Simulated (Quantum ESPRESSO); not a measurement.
# Fe3Ge: orders under volume, part 2 of 2

How does volume change the magnetic state of Fe3Ge?

Quantum ESPRESSO 7.5; PBE; plane waves with GBRV 1.5 PBE potentials, no spin-orbit coupling.

So far, absolute magnetization (μB): step 2 (volume 0.92, ferro ++++++) 13.2; step 3 (volume 0.92, antiferro +++---) 10.9.

## 5. Volume 1.08, ferro ++++++

Input file pw.in:

```
&CONTROL
  calculation = 'scf'
  prefix = 'pwscf'
  outdir = './tmp'
  pseudo_dir = './pseudo'
  disk_io = 'nowf'
  tprnfor = .true.
  tstress = .true.
/
&SYSTEM
  ibrav = 0
  celldm(1) = 8
  nat = 8
  ntyp = 2
  ecutwfc = 40
  ecutrho = 280
  nbnd = 85
  occupations = 'smearing'
  smearing = 'fd'
  degauss = 0.00367493
  nspin = 2
  starting_magnetization(1) = 0.175
  starting_magnetization(2) = 0
/
&ELECTRONS
  conv_thr = 1.6d-08
  electron_maxstep = 150
  mixing_beta = 0.3
/
ATOMIC_SPECIES
Fe     55.8450 fe_pbe_v1.5.uspp.F.UPF
Ge     72.6300 ge_pbe_v1.4.uspp.F.UPF
CELL_PARAMETERS alat
   1.2527276524178    0.0000000000000    0.0000000000000
  -0.6263638262089    1.0848939710274    0.0000000000000
   0.0000000000000    0.0000000000000    1.0232184462196
ATOMIC_POSITIONS crystal
Fe      0.8390000000    0.6780000000    0.2500000000
Fe      0.1610000000    0.8390000000    0.7500000000
Fe      0.3220000000    0.1610000000    0.2500000000
Fe      0.1610000000    0.3220000000    0.7500000000
Fe      0.8390000000    0.1610000000    0.2500000000
Fe      0.6780000000    0.8390000000    0.7500000000
Ge      0.3333333333    0.6666666667    0.2500000000
Ge      0.6666666667    0.3333333333    0.7500000000
K_POINTS automatic
6 6 6 0 0 0
```

On the command line:

```sh
OMP_NUM_THREADS=1 mpirun -n 4 pw.x -nk 4 -in pw.in > pw.out
```

The program printed:

```text
     [... lines left out ...]
Program PWSCF v.7.5 starts
     [... lines left out ...]
     number of atoms/cell      =            8
     [... lines left out ...]
     number of electrons       =       124.00
     number of Kohn-Sham states=           85
     kinetic-energy cutoff     =      40.0000  Ry
     charge density cutoff     =     280.0000  Ry
     scf convergence threshold =      1.6E-08
     [... lines left out ...]
     24 Sym. Ops., with inversion, found (12 have fractional translation)
     [... lines left out ...]
     number of k points=    28  Fermi-Dirac smearing, width (Ry)=  0.0037
     [... lines left out ...]
     iteration # 13     ecut=    40.00 Ry     beta= 0.30
     [... lines left out ...]
     Magnetic moment per site  (integrated on atomic sphere of radius R)
     atom   1 (R=0.250)  charge= 14.5340  magn=  2.4362
     atom   2 (R=0.250)  charge= 14.5340  magn=  2.4362
     atom   3 (R=0.250)  charge= 14.5340  magn=  2.4362
     atom   4 (R=0.250)  charge= 14.5340  magn=  2.4362
     atom   5 (R=0.250)  charge= 14.5340  magn=  2.4362
     atom   6 (R=0.250)  charge= 14.5340  magn=  2.4362
     atom   7 (R=0.258)  charge= 12.2727  magn= -0.1224
     atom   8 (R=0.258)  charge= 12.2727  magn= -0.1224
     [... lines left out ...]
     the Fermi energy is    16.0090 ev
!    total energy              =   -1929.40810483 Ry
     estimated scf accuracy    <          3.1E-09 Ry
     smearing contrib. (-TS)   =      -0.00363430 Ry
     [... lines left out ...]
     total magnetization       =    14.17 Bohr mag/cell
     absolute magnetization    =    15.38 Bohr mag/cell
     convergence has been achieved in  13 iterations
     [... lines left out ...]
     Total force =     0.010730     Total SCF correction =     0.000497
     [... lines left out ...]
          total   stress  (Ry/bohr**3)                   (kbar)     P=     -113.72
     [... lines left out ...]
```

Wall time 2.1 min (4 MPI ranks of Arm Neoverse V1, shared host); peak memory 0.66 GiB; 8.5 min of CPU time.

Numbers from this step:

- smearing term TS: 0.04945 eV
- pressure: -11.37 GPa
- magnetization: 14.17 μB
- absolute magnetization: 15.38 μB
- final state: ferromagnetic
- largest moment: 2.436 μB

## 6. An input with a fault

As a test, an input with a fault in it is run.

pw.in: that of step 5 with these lines changed.

```diff
@@ -11,3 +11,2 @@
   ibrav = 0
-  celldm(1) = 8
   nat = 8
@@ -25,4 +24,4 @@
 &ELECTRONS
-  conv_thr = 1.6d-08
-  electron_maxstep = 150
+  conv_thr = 8d-19
+  electron_maxstep = 100
   mixing_beta = 0.3
@@ -32,6 +31,6 @@
 Ge     72.6300 ge_pbe_v1.4.uspp.F.UPF
-CELL_PARAMETERS alat
-   1.2527276524178    0.0000000000000    0.0000000000000
-  -0.6263638262089    1.0848939710274    0.0000000000000
-   0.0000000000000    0.0000000000000    1.0232184462196
+CELL_PARAMETERS angstrom
+   5.1690000000    0.0000000000    0.0000000000
+  -2.5845000000    4.4764853122    0.0000000000
+   0.0000000000    0.0000000000    4.2220000000
 ATOMIC_POSITIONS crystal
```

The program printed:

```text
     [... lines left out ...]
Program PWSCF v.7.5 starts
     [... lines left out ...]
     number of atoms/cell      =            8
     [... lines left out ...]
     number of electrons       =       124.00
     number of Kohn-Sham states=           85
     kinetic-energy cutoff     =      40.0000  Ry
     charge density cutoff     =     280.0000  Ry
     scf convergence threshold =      8.0E-19
     [... lines left out ...]
     24 Sym. Ops., with inversion, found (12 have fractional translation)
     [... lines left out ...]
     number of k points=    28  Fermi-Dirac smearing, width (Ry)=  0.0037
     [... lines left out ...]
     iteration # 36     ecut=    40.00 Ry     beta= 0.30
     [... lines left out ...]
[key lines of the parts left out:]
total energy              =   -1929.43315018 Ry
total magnetization       =    13.19 Bohr mag/cell
```

Run time: 4 min. Hardware: 4 MPI ranks; peak memory 0.74 GiB.

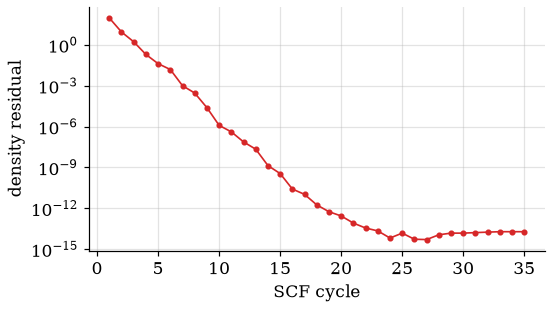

Residual by cycle in this run.

The run was cut off at its time limit.

After 35 cycles the residual stands at 1.9e-14.

The fault put into the input: a threshold that can't be met.

## 7. All points

The runs not shown differ from these in the moved quantity alone.

States, by row:

```tsv
volume	ferro ++++++	antiferro +++---	no spin polarisation
0.92	ferromagnetic	antiferromagnetic	non-magnetic
0.96	ferromagnetic	antiferromagnetic	non-magnetic
1	ferromagnetic	antiferromagnetic	non-magnetic
1.04	ferromagnetic	antiferromagnetic	non-magnetic
1.08	ferromagnetic	antiferromagnetic	non-magnetic
```

Table of largest site moment by volume:

```tsv
volume (factor)	ferro ++++++ (μB)	antiferro +++--- (μB)
0.9200	2.09	1.78
0.9600	2.18	1.96
1.0000	2.26	2.12
1.0400	2.34	2.26
1.0800	2.44	2.37
```

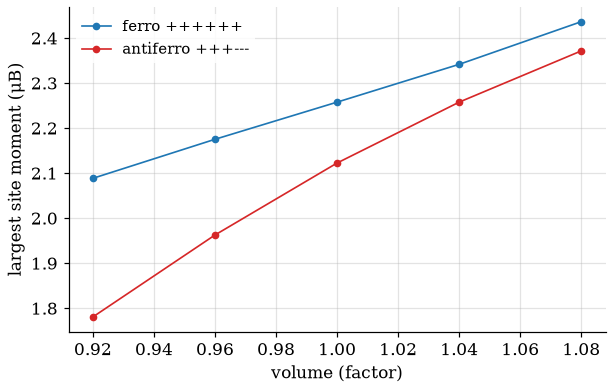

Largest site moment, plotted against volume.

Energy less that of the parallel start against volume; values in meV a seeded atom:

```tsv
volume (factor)	antiferro +++---	no spin polarisation
0.9200	139	289
0.9600	151	349
1.0000	158	408
1.0400	160	467
1.0800	161	527
```

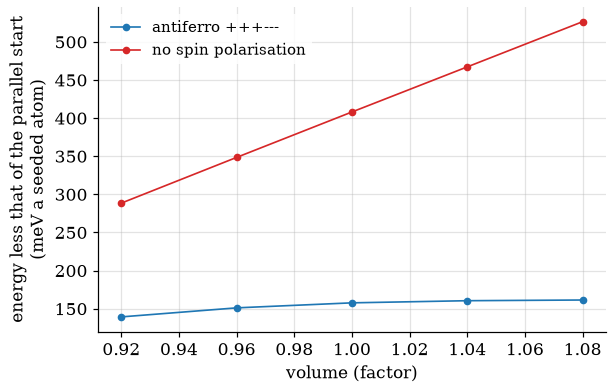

Energy less that of the parallel start, plotted against volume.

Energy over the lowest against volume; values in meV an atom:

```tsv
volume (factor)	ferro ++++++	antiferro +++---	no spin polarisation
0.9200	34.7	139	251
0.9600	5.09	118	266
1.0000	0	118	306
1.0400	14.1	134	364
1.0800	42.6	164	437
```

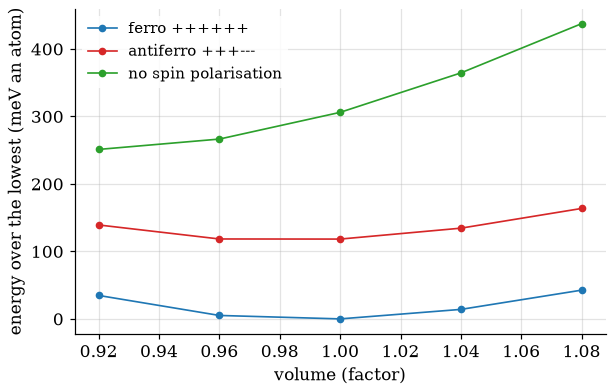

Energy over the lowest against volume.

## 8. What came out

```yaml
moment_parallel_start: 2.09 to 2.44 μB
states_met_from_these_starts: antiferromagnetic and ferromagnetic
```

In words: The moment of the parallel start goes from 2.09 μB at 0.92 to 2.44 μB at 1.08. The net moment of the cell goes from 12.3 to 14.2 μB. The radius of the spheres follows the nearest distance, so part of the change of the site moments is the spheres'. The largest moment of the start antiferro +++--- lies between 1.78 and 2.37 μB. The start antiferro +++--- lies over the parallel one at every finished point, by 139 to 161 meV a seeded atom.

[Logs and program files are shortened in this print: banners, set-up blocks, solver, clock and traceback lines can be left out without a mark of their own.]

[Logs are printed without paths, hosts, clocks, repeated set-up lines and the standing remarks that a program may print on its own settings, such as how far it seeks lower states.]

[Hosts, paths, dates, database ids (printed as entryN), source tags and the programs' standing remarks are cut or masked in the printed files.]

[Where a cell is said to come from a database of computed structures, the database is the Materials Project.]
